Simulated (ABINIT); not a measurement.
## SiC (F-43m): G0W0 with ABINIT, start to end

How does a plane-wave GW calculation on SiC (F-43m) run from the first input to the gap?

Method: PBE and many-body steps on it, plane waves, in ABINIT 10.8.3.

**Experimental background.**

- Gap 2.4 eV: Tauc optical (indirect) gap of annealed polycrystalline 3C-SiC; UV-VIS spectroscopic ellipsometry, Tauc analysis; film (CVD ultrathin polycrystalline film, annealed, about 5 nm grains) (“On-Demand CMOS-Compatible Fabrication of Ultrathin Self-Aligned SiC Nanowire Arrays”, 2018, pmc:6267454).

- Gap 2.39 eV: band gap at cryogenic temperature; bulk crystal (literature value) (quoted in “Silicon carbide diodes for neutron detection”, 2020, arxiv:2009.14696).

### 1. Starting point

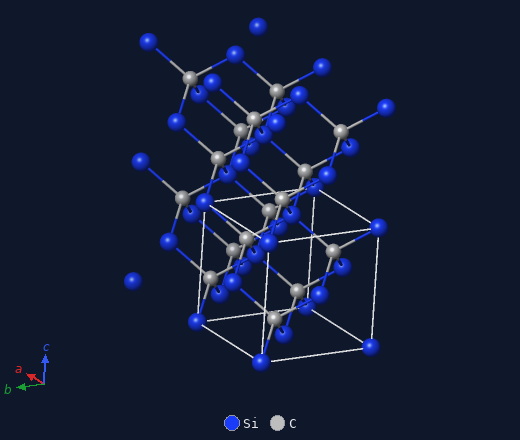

Start, viewed from a free direction; silicon blue, carbon light grey. 2×1×2 cells are drawn. This picture shows the conventional cell, with its axes. Bonds to atoms that aren't drawn are left out. Some periodic images of atoms are drawn too.

The cell and positions come from the Crystallography Open Database and are kept as given unless a step says otherwise.

### 2. Ground state

This step: ABINIT 10.8.3; DFT, PBE, plane waves, norm-conserving pseudopotentials.

The ground-state density comes first.

Contents of run.abi:

```
acell 3*1.0 Angstrom
rprim 
  -0.000000000000 2.179000000000 2.179000000000
  2.179000000000 0.000000000000 2.179000000000
  2.179000000000 2.179000000000 -0.000000000000
ntypat 2
znucl 14 6
natom 2
typat 1 2
xred 
  0.000000000000 0.000000000000 0.000000000000
  0.250000000000 0.250000000000 0.250000000000
pp_dirpath "pseudos"
pseudos "Si.upf, C.upf"
ecut 37
ngkpt 8 8 8
nshiftk 1
shiftk 0 0 0
kptopt 1
chksymbreak 0
nband 9
occopt 1
tolvrs 1e-10
nstep 60
prtwf 0
optforces 0
optstress 0
indata_prefix "in"
outdata_prefix "out"
tmpdata_prefix "tmp"
```

Started as:

```sh
> OMP_NUM_THREADS=1 mpirun -n 8 abinit run.abi > log
```

Numbers of over 12 decimals in the logs are rounded to 6 here.

What it wrote:

```text
.Version 10.8.3 of ABINIT. v10.8.2 released Aug 2026.

 Symmetries : space group F-4 3 m (#216); Bravais cF (face-center cubic)
================================================================================
 Values of the parameters that define the memory need of the present run
     intxc =       0    ionmov =       0      iscf =       7    lmnmax =       6
     lnmax =       6     mgfft =      32  mpssoang =       3    mqgrid =    3001
     natom =       2  nloc_mem =       1    nspden =       1   nspinor =       1
    nsppol =       1      nsym =      24    n1xccc =    2501    ntypat =       2
    occopt =       1   xclevel =       2
-    mband =           9        mffmem =           1         mkmem =           4
       mpw =        1514          nfft =       32768          nkpt =          29
================================================================================
  Rough estimation (10% accuracy) of disk space for files :
================================================================================

--------------------------------------------------------------------------------
------------- Echo of variables that govern the present computation ------------
--------------------------------------------------------------------------------
 -outvars: echo values of preprocessed input variables --------
            acell      1.8897261259E+00  1.8897261259E+00  1.8897261259E+00 Bohr

      chksymbreak           0
             ecut      3.70000000E+01 Hartree
-          fftalg         312

              ixc     -101130
              kpt      0.00000000E+00  0.00000000E+00  0.00000000E+00
                       1.25000000E-01  0.00000000E+00  0.00000000E+00
                       2.50000000E-01  0.00000000E+00  0.00000000E+00
                       3.75000000E-01  0.00000000E+00  0.00000000E+00
                       5.00000000E-01  0.00000000E+00  0.00000000E+00
                       1.25000000E-01  1.25000000E-01  0.00000000E+00
                       2.50000000E-01  1.25000000E-01  0.00000000E+00
                       3.75000000E-01  1.25000000E-01  0.00000000E+00
                       5.00000000E-01  1.25000000E-01  0.00000000E+00
   [... 18 further rows ...]
                      -3.75000000E-01  5.00000000E-01  1.25000000E-01
                      -2.50000000E-01  5.00000000E-01  2.50000000E-01
         kptrlatt        8    0    0      0    8    0      0    0    8
          kptrlen      4.65866071E+01
P           mkmem           4
            natom           2
            nband           9
            ngfft          32      32      32
             nkpt          29
            nstep          60
             nsym          24
           ntypat           2
              occ      2.000000  2.000000  2.000000  2.000000  0.000000  0.000000
[...]
optforces           0
        optstress           0
            prtwf           0
            rprim     -0.0000000000E+00  2.1790000000E+00  2.1790000000E+00
[...]
spgroup         216

           tolvrs      1.00000000E-10

             xred      0.0000000000E+00  0.0000000000E+00  0.0000000000E+00
[...]
znucl       14.00000    6.00000

================================================================================

 chkinp: Checking input parameters for consistency.

================================================================================
== DATASET  1 ==================================================================
-   mpi_nproc: 8, omp_nthreads: 1 (-1 if OMP is not activated)

--- !DatasetInfo
iteration_state: {dtset: 1, }
dimensions: {natom: 2, nkpt: 29, mband: 9, nsppol: 1, nspinor: 1, nspden: 1, mpw: 1514, }
cutoff_energies: {ecut:  37.0, pawecutdg:  -1.0, }
electrons: {nelect:   8.00000000E+00, charge:   0.00000000E+00, occopt:   1.00000000E+00, tsmear:   1.00000000E-02, }

 Real(R)+Recip(G) space primitive vectors, cartesian coordinates (Bohr,Bohr^-1):
 R(1)=  0.0000000  4.1177132  4.1177132  G(1)= -0.1214266  0.1214266  0.1214266
 R(2)=  4.1177132  0.0000000  4.1177132  G(2)=  0.1214266 -0.1214266  0.1214266
 R(3)=  4.1177132  4.1177132  0.0000000  G(3)=  0.1214266  0.1214266 -0.1214266
 Unit cell volume ucvol=  1.3963629E+02 bohr^3
 Angles (23,13,12)=  6.00000000E+01  6.00000000E+01  6.00000000E+01 degrees

 getcut: wavevector=  0.0000  0.0000  0.0000  ngfft=  32  32  32
         ecut(hartree)=     37.000   => boxcut(ratio)=   2.00684

--- Pseudopotential description ------------------------------------------------
- Si Generated using ONCVPSP code by D. R. Hamann
- 14.00000   4.00000  171031                  znucl, zion, pspdat
12 -101130 2 -1 1510                          pspcod,pspxc,lmax,lloc,mmax
     nproj     2     2     2
  pspatm : epsatm=    9.34321561
         --- l  ekb(1:nproj) -->
[...]
pspatm: atomic psp has been read  and splines computed

- C Generated using ONCVPSP code by D. R. Hamann
-  6.00000   4.00000  171031                  znucl, zion, pspdat
12 -101130 1 -1 1248                          pspcod,pspxc,lmax,lloc,mmax
     nproj     2     2     0
  pspatm : epsatm=    4.31346680
         --- l  ekb(1:nproj) -->
[...]
1   -4.199961   -0.877517
 pspatm: atomic psp has been read  and splines computed

   1.09253459E+02                                ecore*ucvol(ha*bohr**3)
--------------------------------------------------------------------------------

_setup2: Arith. and geom. avg. npw (full set) are    1500.803    1500.779

================================================================================

--- !BeginCycle
iteration_state: {dtset: 1, }
solver: {iscf: 7, nstep: 60, nline: 4, wfoptalg: 0, }
tolerances: {tolvrs: 1.00E-10, }

     iter   Etot(hartree)      deltaE(h)  residm     vres2
 ETOT  1  -10.168909568532    -1.017E+01 1.492E-01 3.560E+02
 ETOT  2  -10.231491617092    -6.258E-02 4.611E-03 1.493E+02
 ETOT  3  -10.269767516249    -3.828E-02 1.428E-01 1.358E-01
 ETOT  4  -10.269786963279    -1.945E-05 4.462E-02 3.686E-03
 ETOT  5  -10.269787210627    -2.473E-07 7.191E-05 1.612E-04
 ETOT  6  -10.269787226936    -1.631E-08 1.202E-03 9.974E-07
 ETOT  7  -10.269787227057    -1.216E-10 5.882E-03 9.720E-09
 ETOT  8  -10.269787227058    -9.894E-13 2.099E-03 2.203E-10
 ETOT  9  -10.269787227058    -3.020E-14 3.861E-03 3.480E-12

 At SCF step    9       vres2   =  3.48E-12 < tolvrs=  1.00E-10 =>converged.

--- !ResultsGS
iteration_state: {dtset: 1, }
comment   : Summary of ground state results
lattice_vectors:
- [ -0.0000000,   4.1177132,   4.1177132, ]
- [  4.1177132,   0.0000000,   4.1177132, ]
- [  4.1177132,   4.1177132,  -0.0000000, ]
lattice_lengths: [   5.82333,    5.82333,    5.82333, ]
lattice_angles: [ 60.000,  60.000,  60.000, ] # degrees, (23, 13, 12)
lattice_volume:   1.3963629E+02
convergence: {deltae: -3.020E-14, res2:  3.480E-12, residm:  3.861E-03, diffor:  0.000E+00, }
etotal    :  -1.02697872E+01
entropy   :   0.00000000E+00
fermie    :   2.51183540E-01
cartesian_stress_tensor: null
pressure_GPa: null
xred      :
- [  0.0000E+00,   0.0000E+00,   0.0000E+00, Si]
- [  2.5000E-01,   2.5000E-01,   2.5000E-01,  C]
cartesian_forces: null
force_length_stats: {min: null, max: null, mean: null, }

 Integrated electronic density in atomic spheres:
 ------------------------------------------------
 Atom  Sphere_radius  Integrated_density
    1        2.00000          1.92719290
    2        2.00000          4.23371404
================================================================================

 ----iterations are completed or convergence reached----

 Mean square residual over all n,k,spin=   14.795E-06; max=  38.608E-04
 reduced coordinates (array xred) for    2 atoms
       0.000000000000      0.000000000000      0.000000000000
       0.250000000000      0.250000000000      0.250000000000
 rms dE/dt=  0.0000E+00; max dE/dt=  0.0000E+00; dE/dt below (all hartree)
    1       0.000000000000      0.000000000000      0.000000000000
    2       0.000000000000      0.000000000000      0.000000000000

 cartesian coordinates (angstrom) at end:
    1      0.000000     0.000000     0.000000
    2      1.089500     1.089500     1.089500
 length scales=  1.889726125908  1.889726125908  1.889726125908 bohr
              =  1.000000000000  1.000000000000  1.000000000000 angstroms
 prteigrs : about to open file out_EIG
 Fermi (or HOMO) energy (hartree) =   0.25118   Average Vxc (hartree)=  -0.41495
 Eigenvalues (hartree) for nkpt=  29  k points:
 kpt#   1, nband=  9, wtk=  0.00195, kpt=  0.0000  0.0000  0.0000 (reduced coord)
  -0.31511    0.25118    0.25118    0.25118    0.47989    0.51987    0.51987    0.51987
   0.78510
 prteigrs : prtvol=0 or 1, do not print more k-points.

--- !EnergyTerms
iteration_state     : {dtset: 1, }
comment             : Components of total free energy in Hartree
kinetic             :  5.89032805913899E+00
hartree             :  1.16700143504614E+00
xc                  : -3.77898474893223E+00
Ewald energy        : -1.04656108775139E+01
psp_core            :  7.82414532507906E-01
local_psp           : -4.12559242220299E+00
non_local_psp       :  2.60656794897950E-01
total_energy        : -1.02697872270581E+01
total_energy_eV     : -2.79455146899521E+02
band_energy         :  2.75566795094551E-01

== END DATASET(S) ==============================================================
================================================================================

 -outvars: echo values of variables after computation  --------
           etotal     -1.0269787227E+01
            nband           9
             nkpt          29
          spgroup         216
 [... the other variables as echoed above ...]

 Calculation completed.
```

Wall time 7 s (8 MPI ranks of AMD EPYC 7R43, shared host); peak memory 0.55 GiB; 53 s of CPU time.

This step gave:

```yaml
total_energy: -279.4551 eV
gap: 1.361 eV
k_of_the_valence_top: 0, 0, 0
k_of_the_conduction_bottom: 0.5, 0.5, 0
least_direct_gap: 4.553 eV
```

The gap is indirect, with the least direct gap 3.19 eV higher.

[end of part 1 of 3]

[Paths, hosts, dates, memory and timing lines, banners, echoed tables and standing remarks are left out of the program output.]

[Logs are printed without paths, hosts, clocks, repeated set-up lines and the standing remarks that a program may print on its own settings, such as how far it seeks lower states.]

[Runs of the session that timed out or met a known fault of the program may be left out.]

[Hosts, paths, dates, database ids (printed as entryN), source tags and the programs' standing remarks are cut or masked in the printed files.]

[G0W0 gaps are taken among the corrected bands and points alone; a level outside them can change the order at an edge.]

[Where the unnamed code stands beside ABINIT at settings called matched, ABINIT's density can come from a denser mesh and the files from another edition; pairs whose starting gaps differed by over 0.03 eV were left out, so agreement reads better than it is.]
